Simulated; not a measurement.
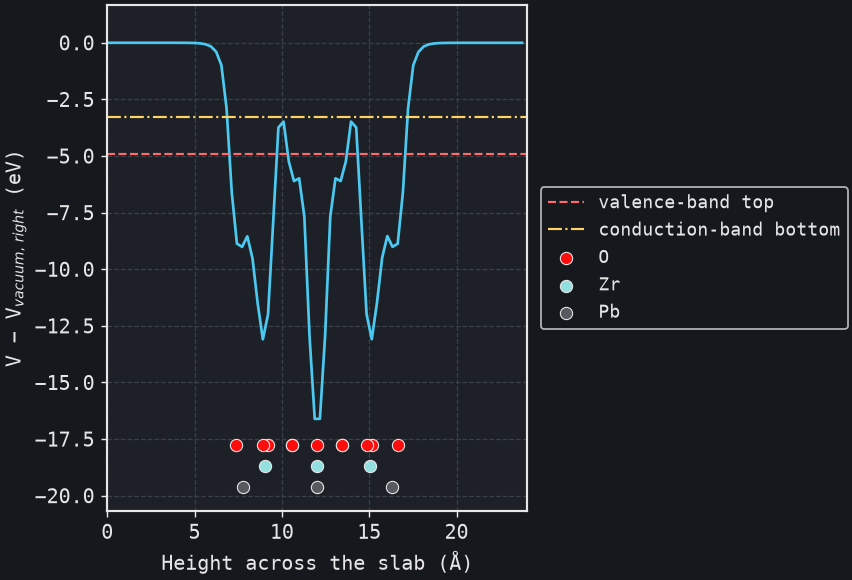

Plane-averaged electrostatic potential energy of an electron across the slab; circles at the bottom mark the heights of the atoms.

This input was run:

```
crystal:
  lattice:
    - [4.1641047222, 0.0, 0.0]
    - [0.0, 6.0809472051, 0.0]
    - [0.0, 0.0, 24.0549294191]
  atoms:
    - { symbol: O, position: [0.5, 0.2755859455, 0.3819508725] }
    - { symbol: O, position: [0.5, 0.7259460426, 0.3073585575] }
    - { symbol: Zr, position: [0.5, 0.9277681161, 0.3748184496] }
    - { symbol: Pb, position: [0.0, 0.5519989122, 0.3229975635] }
    - { symbol: O, position: [0.0, 0.8966224433, 0.3697707678] }
    - { symbol: O, position: [0.5, 0.7268264202, 0.4405705634] }
    - { symbol: O, position: [0.5, 0.1940301037, 0.4406824887] }
    - { symbol: Zr, position: [0.5, 0.5089783276, 0.4999778267] }
    - { symbol: Pb, position: [0.0, 0.0476772152, 0.5000079779] }
    - { symbol: O, position: [0.0, 0.430104997, 0.4999665944] }
    - { symbol: O, position: [0.5, 0.1943140881, 0.5593312307] }
    - { symbol: O, position: [0.5, 0.7269204763, 0.5593939098] }
    - { symbol: Zr, position: [0.5, 0.9278941354, 0.6251453095] }
    - { symbol: Pb, position: [0.0, 0.5523606854, 0.6770878397] }
    - { symbol: O, position: [0.0, 0.8966872832, 0.6302195956] }
    - { symbol: O, position: [0.5, 0.7262607782, 0.6926460976] }
    - { symbol: O, position: [0.5, 0.2757132757, 0.6180743552] }
basis:
  ecutwfc: 420
kpoints:
  mp_grid: { grid: [7, 5, 1] }
  band_path:
    path: [[0.5, 0, 0], [0, 0, 0], [0, 0.5, 0], [0.5, 0.5, 0], [0, 0, 0]]
    npoints: 12
hamiltonian:
  xc: pbe
scf:
  occupations: { method: gaussian, width: 0.05 }
  n_extra_bands: 40
output:
  forces: true
  eigenvalues: true
  populations: true
  fatbands: true
efield:
  axis: 3
  dipole_correction: true
  ramp_width: 0.04
```

Command:
```bash
dft run input.yaml --threads 4 --pin off --max-ram 9216MiB --backend cpu --events-out ev --progress --plain --runs-dir out
```

### What are the ionisation potential and the electron affinity of the slab?

From the vacuum level at the right face the ionisation potential is 4.92 eV and the electron affinity 3.29 eV; the left face gives the same. The slab's gap, their difference before rounding, is 1.63 eV. The two vacuum levels agree, so the slab has no net dipole along its normal.

### How thick are slab and vacuum?

The outermost atoms are 9.3 Å apart, which leaves 14.8 Å of vacuum in a cell 24.1 Å high.

Spin-orbit coupling is left out, which matters for Pb.

The PBE single point behind this (17 atoms in its input) needed 3.7 min on 4 threads of Arm Neoverse V1, with a peak memory of 2.9 GiB. The host was shared, and the program was a development build.
